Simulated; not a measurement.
# Lattice vibrations of AgBr along high-symmetry lines

AgBr, cubic, space group Fm3̄m (No. 225), a = 5.584 Å. Frequencies computed with LDA from force constants that density-functional perturbation theory gave on 4 × 4 × 4 wavevectors (a plane-wave cutoff of 420 eV and 12 × 12 × 12 k-points). The density of states beside it is slightly smoothed.

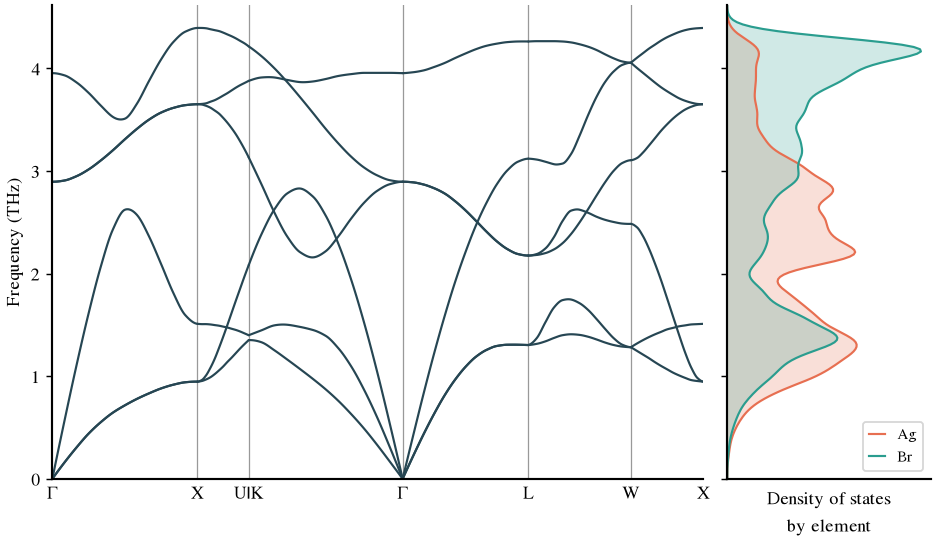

## Exercises

1. How many atoms does the primitive cell hold, judging by the number of branches?
2. What is the highest frequency on the path, in THz and in meV?
3. What do the slopes of the acoustic branches at Γ tell?
4. Which of the acoustic branches coincide along a line from Γ?

## Answers

1. Two: there are 6 branches, three for each atom.
2. 4.39 THz, which is 18.2 meV.
3. The slopes of the acoustic branches next to Γ give speeds of sound towards X of 1.1 km/s for the two transverse waves and 3.8 km/s for the longitudinal one.
4. Along Γ–X, for example, the two lowest branches coincide: they are the transverse acoustic pair, which reaches 0.95 THz at X.

The LO–TO splitting is included. It puts the highest mode at Γ, approached from X, at 3.95 THz; without it all modes there would lie at 2.89 THz or below.

Run time: 4 min on 4 threads of Arm Neoverse V2, shared host (DFPT phonons, LDA, AgBr, 2 atoms, k-mesh 12×12×12, cutoff 420 eV, q-mesh 4×4×4).
